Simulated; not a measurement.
# SiCN (doublet): PBE, r2SCAN, PBE0, B3LYP, wB97M-V, B2PLYP, RPA-PBE over vertical spin and charge gaps, cc-pVTZ

How well do these functionals follow the top wave-function level for SiCN (doublet) over vertical spin and charge gaps?

Computed with an electronic-structure code, Gaussian basis. Level: cc-pVTZ, all electrons in the functionals, frozen cores in the correlation of double hybrids and RPA.

The runs, in order: PBE, r2SCAN, PBE0, B3LYP, wB97M-V, B2PLYP, RPA-PBE, at charge 0, doublet; charge 0, quartet; charge 1, singlet; charge 1, triplet.

5 further runs of the same task are left out: 5 set aside as unsound or not needed.

## 1. The system

The geometry is a PBE0/def2-TZVP stationary point (not a proven minimum).

3 atoms, charge 0, spin multiplicity 2.

Atoms are counted from 1 here; the program's logs count them from 0.

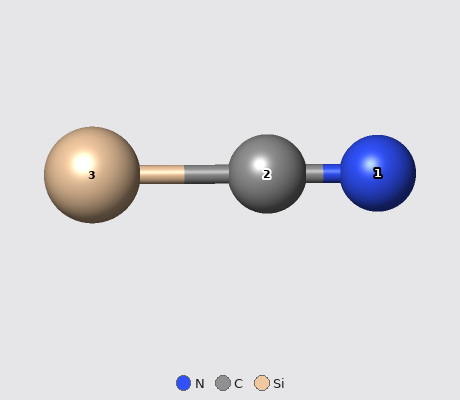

The structure; nitrogen blue, carbon grey, silicon light orange; atoms are numbered from 1 in the order of the file.

No dispersion term is added; wB97M-V holds VV10 nonlocal correlation. B3LYP takes the VWN-RPA correlation.

The geometry shown and the zero of energy belong to the point charge 0, doublet. The yardstick, UCCSD(T), and other wave-function levels (R restricted, U unrestricted, valence and pair active spaces) come from earlier runs.

## 2. PBE, charge 0, doublet

in.yaml

```yaml
crystal:
  periodic: [false, false, false]
  atoms:
    - {symbol: N, position_ang: [0.000000, 0.000000, -1.389100]}
    - {symbol: C, position_ang: [0.000000, 0.000000, -0.226600]}
    - {symbol: Si, position_ang: [0.000000, 0.000000, 1.615700]}
basis:
  gaussian: {orbitals: cc-pVTZ}
magnetization: {spin_polarized: true, initial_magnetization: 1}
hamiltonian: {xc: {name: PBE}}
output: {orbitals: {seedname: orbitals}}
```

On the command line:

```console
$ dft run in.yaml --threads 2 --pin off --events-out ev --progress --plain --max-ram 16896MiB --backend cuda --devices 0, --max-vram 18GiB
```

Standard output, cut to the lines that bear on the results:

```text
Functional definition: PBE
  name "PBE"
  cite "Perdew, Burke & Ernzerhof, Phys. Rev. Lett. 77, 3865 (1996) doi:10.1103/PhysRevLett.77.3865"
  parent pbe
[...]
614 factors; their error is unknown
[...]
mean field -10395.80734067 eV, -382.0388732383 hartree, gradient 2.4e-5 eV, S^2 0.756216; 1 other end points of the search recorded, 0 dependent functions left out
reference -10395.80736499 eV, -382.0388741322 hartree; 14, 13 occupied and 80, 81 virtual orbitals, 614 factors
Total energy: -10395.80736499 eV, -382.0388741322 hartree
```

It took 2.9 s on 1 × H100 (card shared with other runs) with 2 threads of AMD EPYC 7R13, shared host; peak host memory 0.79 GiB.

From the report: ⟨S²⟩ of the determinant 0.756 (pure doublet: 0.75).

## 3. PBE, charge 0, quartet

in.yaml: that of step 2 with these lines changed.

```diff
@@ -8,3 +8,3 @@
   gaussian: {orbitals: cc-pVTZ}
-magnetization: {spin_polarized: true, initial_magnetization: 1}
+magnetization: {spin_polarized: true, initial_magnetization: 3}
 hamiltonian: {xc: {name: PBE}}
```

Same command.

Standard output, cut to the lines that bear on the results:

```text
Functional definition: PBE
  name "PBE"
  cite "Perdew, Burke & Ernzerhof, Phys. Rev. Lett. 77, 3865 (1996) doi:10.1103/PhysRevLett.77.3865"
  parent pbe
[...]
614 factors; their error is unknown
[...]
mean field -10393.60420598 eV, -381.9579095318 hartree, gradient 2.7e-5 eV, S^2 3.754173; 4 other end points of the search recorded, 0 dependent functions left out
reference -10393.60423192 eV, -381.9579104852 hartree; 15, 12 occupied and 79, 82 virtual orbitals, 614 factors
Total energy: -10393.60423192 eV, -381.9579104852 hartree
```

Wall time 4.1 s (1 × H100 (card shared with other runs) with 2 threads of AMD EPYC 7R13, shared host); peak host memory 0.8 GiB.

From the report: ⟨S²⟩ of the determinant 3.754 (pure quartet: 3.75).

From charge 0, doublet: +2.203 eV.

## 4. PBE, charge 1, singlet

in.yaml: that of step 3 with these lines changed.

```diff
@@ -8,3 +8,4 @@
   gaussian: {orbitals: cc-pVTZ}
-magnetization: {spin_polarized: true, initial_magnetization: 3}
+total_charge: 1
+magnetization: {spin_polarized: true, initial_magnetization: 0}
 hamiltonian: {xc: {name: PBE}}
```

On the command line:

```console
$ dft run in.yaml --threads 1 --pin off --events-out ev --progress --plain --max-ram 2816MiB --backend cpu
```

Standard output, cut to the lines that bear on the results:

```text
Functional definition: PBE
  name "PBE"
  cite "Perdew, Burke & Ernzerhof, Phys. Rev. Lett. 77, 3865 (1996) doi:10.1103/PhysRevLett.77.3865"
  parent pbe
[...]
614 factors; their error is unknown
[...]
mean field -10387.36613093 eV, -381.7286645021 hartree, gradient 3.6e-5 eV, S^2 0.000000; 2 other end points of the search recorded, 0 dependent functions left out
reference -10387.36615624 eV, -381.7286654321 hartree; 13, 13 occupied and 81, 81 virtual orbitals, 614 factors
Total energy: -10387.36615624 eV, -381.7286654321 hartree
```

Run time: 2.5 s. Hardware: 1 thread of AMD EPYC 7R13, shared host.

From the report: ⟨S²⟩ of the determinant 0.000 (pure singlet: 0.00).

From charge 0, doublet: +8.441 eV.

## 5. PBE, charge 1, triplet

in.yaml: that of step 4 with these lines changed.

```diff
@@ -9,3 +9,3 @@
 total_charge: 1
-magnetization: {spin_polarized: true, initial_magnetization: 0}
+magnetization: {spin_polarized: true, initial_magnetization: 2}
 hamiltonian: {xc: {name: PBE}}
```

On the command line:

```console
$ dft run in.yaml --threads 2 --pin off --events-out ev --progress --plain --max-ram 16896MiB --backend cuda --devices 0, --max-vram 18GiB
```

Standard output, cut to the lines that bear on the results:

```text
Functional definition: PBE
  name "PBE"
  cite "Perdew, Burke & Ernzerhof, Phys. Rev. Lett. 77, 3865 (1996) doi:10.1103/PhysRevLett.77.3865"
  parent pbe
[...]
614 factors; their error is unknown
[...]
mean field -10384.71646481 eV, -381.6312910680 hartree, gradient 5.8e-5 eV, S^2 2.005142; 11 other end points of the search recorded, 0 dependent functions left out
reference -10384.71649239 eV, -381.6312920816 hartree; 14, 12 occupied and 80, 82 virtual orbitals, 614 factors
Total energy: -10384.71649239 eV, -381.6312920816 hartree
```

It took 16 s on 1 × H100 (card shared with other runs) with 2 threads of AMD EPYC 7R13, shared host; peak host memory 0.8 GiB.

From the report: ⟨S²⟩ of the determinant 2.005 (pure triplet: 2.00).

From charge 0, doublet: +11.091 eV.

## 6. r2SCAN, charge 0, doublet

in.yaml

```yaml
crystal:
  periodic: [false, false, false]
  atoms:
    - {symbol: N, position_ang: [0.000000, 0.000000, -1.389100]}
    - {symbol: C, position_ang: [0.000000, 0.000000, -0.226600]}
    - {symbol: Si, position_ang: [0.000000, 0.000000, 1.615700]}
basis:
  gaussian: {orbitals: cc-pVTZ}
magnetization: {spin_polarized: true, initial_magnetization: 1}
hamiltonian: {xc: {name: r2SCAN}}
output: {forces: true}
```

Same command.

Standard output:

```text
Functional definition: r2SCAN
  name "r2SCAN"
  cite "Furness, Kaplan, Ning, Perdew & Sun, J. Phys. Chem. Lett. 11, 8208 (2020) doi:10.1021/acs.jpclett.0c02405"
  cite "Furness, Kaplan, Ning, Perdew & Sun, J. Phys. Chem. Lett. 11, 9248 (2020) doi:10.1021/acs.jpclett.0c03077"
  parent r2scan
  parameter k0 = 0.174
  parameter k1 = 0.065
  parameter a1 = 4.9479
  exchange = r2scan_x(k0 = k0, k1 = k1, a1 = a1)
  correlation = r2scan_c
614 factors; their error is unknown
mean field evaluation 1: about -10391.1207 eV, gradient 4.1e1 eV
mean field evaluation 2: about -10251.4668 eV, gradient 1.2e2 eV
mean field evaluation 4: about -10397.2683 eV, gradient 2.8e1 eV
mean field evaluation 8: about -10400.5672 eV, gradient 6.3e-2 eV
mean field evaluation 16: about -10400.5437 eV, gradient 6.0e-4 eV
mean field evaluation 32: about -10400.5040 eV, gradient 5.4e-1 eV
mean field -10400.54374359 eV, -382.2129328353 hartree, gradient 4.9e-5 eV, S^2 0.763961; 4 other end points of the search recorded, 0 dependent functions left out
the calculation of the forces begins
reference -10400.54375222 eV, -382.2129331524 hartree; 14, 13 occupied and 80, 81 virtual orbitals, 614 factors
Total energy: -10400.54375222 eV, -382.2129331524 hartree
Atom 0 at     0.000000     0.000000    -1.389100 Å, force    -0.000000    -0.000000    -0.714624 eV/Å
Atom 1 at     0.000000     0.000000    -0.226600 Å, force     0.000000     0.000000     0.752707 eV/Å
Atom 2 at     0.000000     0.000000     1.615700 Å, force    -0.000000    -0.000000    -0.038083 eV/Å
Dipole moment:    -0.000000    -0.000000     0.591992 e Å
```

Run time: 3.2 s. Hardware: 1 × H100 (card shared with other runs) with 2 threads of AMD EPYC 7R13, shared host; peak host memory 0.81 GiB.

From the report: ⟨S²⟩ of the determinant 0.764 (pure doublet: 0.75).

## 7. r2SCAN, charge 0, quartet

in.yaml: that of step 6 with these lines changed.

```diff
@@ -8,3 +8,3 @@
   gaussian: {orbitals: cc-pVTZ}
-magnetization: {spin_polarized: true, initial_magnetization: 1}
+magnetization: {spin_polarized: true, initial_magnetization: 3}
 hamiltonian: {xc: {name: r2SCAN}}
```

The command is unchanged.

Standard output:

```text
Functional definition: r2SCAN
  name "r2SCAN"
  cite "Furness, Kaplan, Ning, Perdew & Sun, J. Phys. Chem. Lett. 11, 8208 (2020) doi:10.1021/acs.jpclett.0c02405"
  cite "Furness, Kaplan, Ning, Perdew & Sun, J. Phys. Chem. Lett. 11, 9248 (2020) doi:10.1021/acs.jpclett.0c03077"
  parent r2scan
  parameter k0 = 0.174
  parameter k1 = 0.065
  parameter a1 = 4.9479
  exchange = r2scan_x(k0 = k0, k1 = k1, a1 = a1)
  correlation = r2scan_c
614 factors; their error is unknown
mean field evaluation 1: about -10378.7864 eV, gradient 5.7e1 eV
mean field evaluation 2: about -10130.2739 eV, gradient 1.6e2 eV
mean field evaluation 4: about -10389.8365 eV, gradient 4.3e1 eV
mean field evaluation 8: about -10398.5871 eV, gradient 1.8e-1 eV
mean field evaluation 16: about -10398.5651 eV, gradient 2.1e-3 eV
mean field -10398.56508174 eV, -382.1402183535 hartree, gradient 4.5e-5 eV, S^2 3.760541; 0 other end points of the search recorded, 0 dependent functions left out
the calculation of the forces begins
reference -10398.56509080 eV, -382.1402186865 hartree; 15, 12 occupied and 79, 82 virtual orbitals, 614 factors
Total energy: -10398.56509080 eV, -382.1402186865 hartree
Atom 0 at     0.000000     0.000000    -1.389100 Å, force     0.000000    -0.000000    -0.574808 eV/Å
Atom 1 at     0.000000     0.000000    -0.226600 Å, force    -0.000000     0.000000     1.741000 eV/Å
Atom 2 at     0.000000     0.000000     1.615700 Å, force     0.000000    -0.000000    -1.166192 eV/Å
Dipole moment:     0.000000    -0.000000     0.785235 e Å
```

Wall time 2.4 s (1 × H100 (card shared with other runs) with 2 threads of AMD EPYC 7R13, shared host); peak host memory 0.81 GiB.

From the report: ⟨S²⟩ of the determinant 3.761 (pure quartet: 3.75).

From charge 0, doublet: +1.979 eV.

## 8. r2SCAN, charge 1, singlet

in.yaml: that of step 7 with these lines changed.

```diff
@@ -8,4 +8,4 @@
   gaussian: {orbitals: cc-pVTZ}
-magnetization: {spin_polarized: true, initial_magnetization: 3}
+total_charge: 1
+magnetization: {spin_polarized: true, initial_magnetization: 0}
 hamiltonian: {xc: {name: r2SCAN}}
-output: {forces: true}
```

On the command line:

```console
$ dft run in.yaml --threads 1 --pin off --events-out ev --progress --plain --max-ram 2816MiB --backend cpu
```

Standard output, cut to the lines that bear on the results:

```text
Functional definition: r2SCAN
  name "r2SCAN"
  cite "Furness, Kaplan, Ning, Perdew & Sun, J. Phys. Chem. Lett. 11, 8208 (2020) doi:10.1021/acs.jpclett.0c02405"
  cite "Furness, Kaplan, Ning, Perdew & Sun, J. Phys. Chem. Lett. 11, 9248 (2020) doi:10.1021/acs.jpclett.0c03077"
  parent r2scan
[...]
614 factors; their error is unknown
[...]
mean field -10391.90725446 eV, -381.8955477137 hartree, gradient 3.4e-5 eV, S^2 0.000000; 1 other end points of the search recorded, 0 dependent functions left out
reference -10391.90726328 eV, -381.8955480377 hartree; 13, 13 occupied and 81, 81 virtual orbitals, 614 factors
Total energy: -10391.90726328 eV, -381.8955480377 hartree
```

Wall time 2.9 s (1 thread of AMD EPYC 7R13, shared host).

From the report: ⟨S²⟩ of the determinant 0.000 (pure singlet: 0.00).

From charge 0, doublet: +8.636 eV.

## 9. r2SCAN, charge 1, triplet

in.yaml: that of step 8 with these lines changed.

```diff
@@ -9,3 +9,3 @@
 total_charge: 1
-magnetization: {spin_polarized: true, initial_magnetization: 0}
+magnetization: {spin_polarized: true, initial_magnetization: 2}
 hamiltonian: {xc: {name: r2SCAN}}
```

On the command line:

```console
$ dft run in.yaml --threads 2 --pin off --events-out ev --progress --plain --max-ram 16896MiB --backend cuda --devices 0, --max-vram 18GiB
```

Standard output, cut to the lines that bear on the results:

```text
Functional definition: r2SCAN
  name "r2SCAN"
  cite "Furness, Kaplan, Ning, Perdew & Sun, J. Phys. Chem. Lett. 11, 8208 (2020) doi:10.1021/acs.jpclett.0c02405"
  cite "Furness, Kaplan, Ning, Perdew & Sun, J. Phys. Chem. Lett. 11, 9248 (2020) doi:10.1021/acs.jpclett.0c03077"
  parent r2scan
[...]
614 factors; their error is unknown
[...]
mean field -10389.38767650 eV, -381.8029549313 hartree, gradient 6.6e-5 eV, S^2 2.010063; 8 other end points of the search recorded, 0 dependent functions left out
reference -10389.38768619 eV, -381.8029552875 hartree; 14, 12 occupied and 80, 82 virtual orbitals, 614 factors
Total energy: -10389.38768619 eV, -381.8029552875 hartree
```

Wall time 5.5 s (1 × H100 (card shared with other runs) with 2 threads of AMD EPYC 7R13, shared host); peak host memory 0.82 GiB.

From the report: ⟨S²⟩ of the determinant 2.010 (pure triplet: 2.00).

From charge 0, doublet: +11.156 eV.

## 10. PBE0, charge 0, doublet

in.yaml: that of step 9 with these lines changed.

```diff
@@ -8,4 +8,4 @@
   gaussian: {orbitals: cc-pVTZ}
-total_charge: 1
-magnetization: {spin_polarized: true, initial_magnetization: 2}
-hamiltonian: {xc: {name: r2SCAN}}
+magnetization: {spin_polarized: true, initial_magnetization: 1}
+hamiltonian: {xc: {name: PBE0}}
+output: {forces: true, orbitals: {seedname: orbitals}}
```

Launched as before.

Standard output, cut to the lines that bear on the results:

```text
Functional definition: PBE0
  name "PBE0"
  cite "Adamo & Barone, J. Chem. Phys. 110, 6158 (1999) doi:10.1063/1.478522"
  cite "Perdew, Burke & Ernzerhof, Phys. Rev. Lett. 77, 3865 (1996) doi:10.1103/PhysRevLett.77.3865"
  parent pbe
[...]
635 factors; their error is unknown
[...]
mean field -10396.36905509 eV, -382.0595158627 hartree, gradient 6.8e-5 eV, S^2 0.761214; 1 other end points of the search recorded, 0 dependent functions left out
[...]
reference -10396.36907333 eV, -382.0595165330 hartree; 14, 13 occupied and 80, 81 virtual orbitals, 635 factors
Total energy: -10396.36907333 eV, -382.0595165330 hartree
Atom 0 at     0.000000     0.000000    -1.389100 Å, force    -0.000000     0.000000    -0.058662 eV/Å
Atom 1 at     0.000000     0.000000    -0.226600 Å, force     0.000000    -0.000000    -0.028232 eV/Å
Atom 2 at     0.000000     0.000000     1.615700 Å, force     0.000000     0.000000     0.086894 eV/Å
Dipole moment:    -0.000000    -0.000000     0.607480 e Å
```

It took 3.5 s on 1 × H100 (card shared with other runs) with 2 threads of AMD EPYC 7R13, shared host; peak host memory 0.82 GiB.

From the report: ⟨S²⟩ of the determinant 0.761 (pure doublet: 0.75).

## 11. PBE0, charge 0, quartet

in.yaml: that of step 10 with these lines changed.

```diff
@@ -8,3 +8,3 @@
   gaussian: {orbitals: cc-pVTZ}
-magnetization: {spin_polarized: true, initial_magnetization: 1}
+magnetization: {spin_polarized: true, initial_magnetization: 3}
 hamiltonian: {xc: {name: PBE0}}
```

The command is unchanged.

Standard output, cut to the lines that bear on the results:

```text
Functional definition: PBE0
  name "PBE0"
  cite "Adamo & Barone, J. Chem. Phys. 110, 6158 (1999) doi:10.1063/1.478522"
  cite "Perdew, Burke & Ernzerhof, Phys. Rev. Lett. 77, 3865 (1996) doi:10.1103/PhysRevLett.77.3865"
  parent pbe
[...]
635 factors; their error is unknown
[...]
mean field -10394.14869274 eV, -381.9779190511 hartree, gradient 6.5e-5 eV, S^2 3.758855; 0 other end points of the search recorded, 0 dependent functions left out
[...]
reference -10394.14871225 eV, -381.9779197682 hartree; 15, 12 occupied and 79, 82 virtual orbitals, 635 factors
Total energy: -10394.14871225 eV, -381.9779197682 hartree
Atom 0 at     0.000000     0.000000    -1.389100 Å, force    -0.000000    -0.000000     0.117089 eV/Å
Atom 1 at     0.000000     0.000000    -0.226600 Å, force    -0.000000     0.000000     0.981728 eV/Å
Atom 2 at     0.000000     0.000000     1.615700 Å, force     0.000000    -0.000000    -1.098817 eV/Å
Dipole moment:     0.000000    -0.000000     0.781316 e Å
```

Wall time 1.6 s (1 × H100 (card shared with other runs) with 2 threads of AMD EPYC 7R13, shared host); peak host memory 0.82 GiB.

From the report: ⟨S²⟩ of the determinant 3.759 (pure quartet: 3.75).

From charge 0, doublet: +2.220 eV.

## 12. PBE0, charge 1, singlet

in.yaml: that of step 11 with these lines changed.

```diff
@@ -8,4 +8,5 @@
   gaussian: {orbitals: cc-pVTZ}
-magnetization: {spin_polarized: true, initial_magnetization: 3}
+total_charge: 1
+magnetization: {spin_polarized: true, initial_magnetization: 0}
 hamiltonian: {xc: {name: PBE0}}
-output: {forces: true, orbitals: {seedname: orbitals}}
+output: {orbitals: {seedname: orbitals}}
```

On the command line:

```console
$ dft run in.yaml --threads 1 --pin off --events-out ev --progress --plain --max-ram 2816MiB --backend cpu
```

Standard output, cut to the lines that bear on the results:

```text
Functional definition: PBE0
  name "PBE0"
  cite "Adamo & Barone, J. Chem. Phys. 110, 6158 (1999) doi:10.1063/1.478522"
  cite "Perdew, Burke & Ernzerhof, Phys. Rev. Lett. 77, 3865 (1996) doi:10.1103/PhysRevLett.77.3865"
  parent pbe
[...]
635 factors; their error is unknown
[...]
mean field -10387.80553449 eV, -381.7448122850 hartree, gradient 2.0e-5 eV, S^2 0.000000; 0 other end points of the search recorded, 0 dependent functions left out
reference -10387.80555348 eV, -381.7448129830 hartree; 13, 13 occupied and 81, 81 virtual orbitals, 635 factors
Total energy: -10387.80555348 eV, -381.7448129830 hartree
```

Wall time 1.4 s (1 thread of AMD EPYC 7R13, shared host).

From the report: ⟨S²⟩ of the determinant 0.000 (pure singlet: 0.00).

From charge 0, doublet: +8.564 eV.

## 13. PBE0, charge 1, triplet

in.yaml: that of step 12 with these lines changed.

```diff
@@ -9,3 +9,3 @@
 total_charge: 1
-magnetization: {spin_polarized: true, initial_magnetization: 0}
+magnetization: {spin_polarized: true, initial_magnetization: 2}
 hamiltonian: {xc: {name: PBE0}}
```

On the command line:

```console
$ dft run in.yaml --threads 2 --pin off --events-out ev --progress --plain --max-ram 16896MiB --backend cuda --devices 0, --max-vram 18GiB
```

Standard output, cut to the lines that bear on the results:

```text
Functional definition: PBE0
  name "PBE0"
  cite "Adamo & Barone, J. Chem. Phys. 110, 6158 (1999) doi:10.1063/1.478522"
  cite "Perdew, Burke & Ernzerhof, Phys. Rev. Lett. 77, 3865 (1996) doi:10.1103/PhysRevLett.77.3865"
  parent pbe
[...]
635 factors; their error is unknown
[...]
mean field -10385.02011167 eV, -381.6424498843 hartree, gradient 5.0e-5 eV, S^2 2.008361; 1 other end points of the search recorded, 0 dependent functions left out
reference -10385.02013281 eV, -381.6424506612 hartree; 14, 12 occupied and 80, 82 virtual orbitals, 635 factors
Total energy: -10385.02013281 eV, -381.6424506612 hartree
```

Wall time 3.4 s (1 × H100 (card shared with other runs) with 2 threads of AMD EPYC 7R13, shared host); peak host memory 0.81 GiB.

From the report: ⟨S²⟩ of the determinant 2.008 (pure triplet: 2.00).

From charge 0, doublet: +11.349 eV.

Orbitals, density, ELF and potential are computed afterwards from the orbital file.

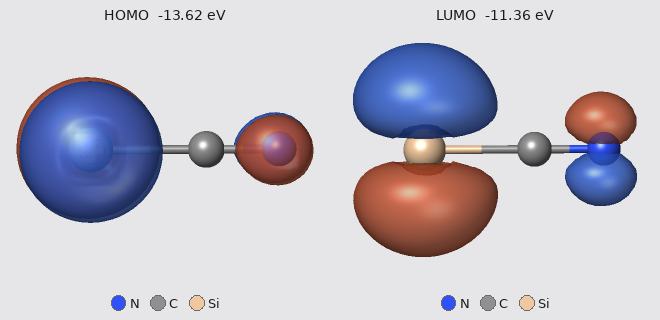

PBE0/cc-pVTZ orbitals (alpha spin) near the gap, drawn at the value that encloses 70 % of each; the two colours are the two signs.

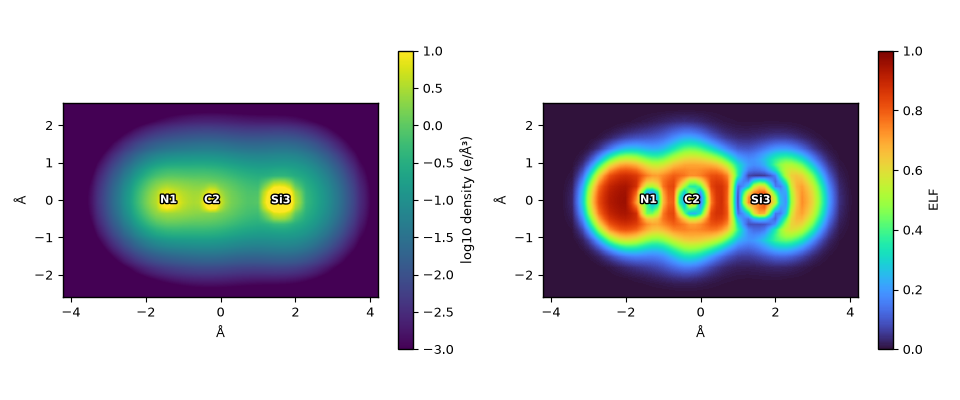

Density (left) and ELF (right) in a plane through or near 3 of the atoms.

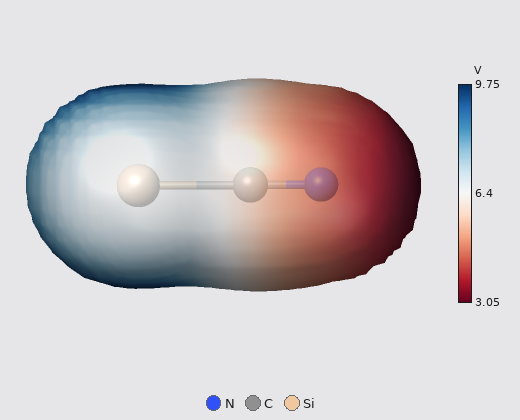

Electrostatic potential on the surface of density 0.002 e/bohr³; red is low, blue high. It runs from 3.05 V near N1 to 9.75 V near Si3.

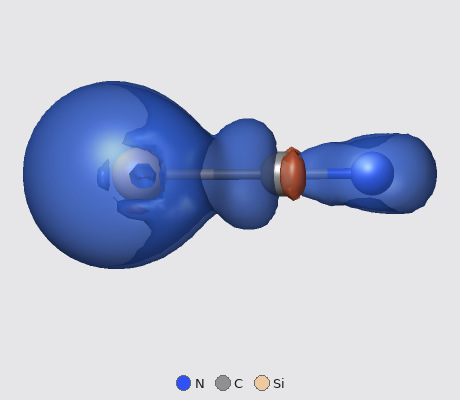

Spin density at ±0.04 e/Å³ (alpha excess blue, beta excess red).

## 14. B3LYP, charge 0, doublet

in.yaml: that of step 13 with these lines changed.

```diff
@@ -8,5 +8,3 @@
   gaussian: {orbitals: cc-pVTZ}
-total_charge: 1
-magnetization: {spin_polarized: true, initial_magnetization: 2}
-hamiltonian: {xc: {name: PBE0}}
-output: {orbitals: {seedname: orbitals}}
+magnetization: {spin_polarized: true, initial_magnetization: 1}
+hamiltonian: {xc: {name: B3LYP}}
```

The command is unchanged.

Standard output, cut to the lines that bear on the results:

```text
Functional definition: B3LYP
  name "B3LYP"
  cite "Stephens, Devlin, Chabalowski & Frisch, J. Phys. Chem. 98, 11623 (1994) doi:10.1021/j100096a001"
  cite "Becke, Phys. Rev. A 38, 3098 (1988) doi:10.1103/PhysRevA.38.3098"
  cite "Lee, Yang & Parr, Phys. Rev. B 37, 785 (1988) doi:10.1103/PhysRevB.37.785"
  cite "Vosko, Wilk & Nusair, Can. J. Phys. 58, 1200 (1980) doi:10.1139/p80-159"
[...]
623 factors; their error is unknown
[...]
mean field -10403.35991040 eV, -382.3164250565 hartree, gradient 4.0e-5 eV, S^2 0.758103; 1 other end points of the search recorded, 0 dependent functions left out
reference -10403.36008253 eV, -382.3164313823 hartree; 14, 13 occupied and 80, 81 virtual orbitals, 623 factors
Total energy: -10403.36008253 eV, -382.3164313823 hartree
```

It took 3.4 s on 1 × H100 (card shared with other runs) with 2 threads of AMD EPYC 7R13, shared host; peak host memory 0.81 GiB.

From the report: ⟨S²⟩ of the determinant 0.758 (pure doublet: 0.75).

(Part 1 of 3 ends here.)
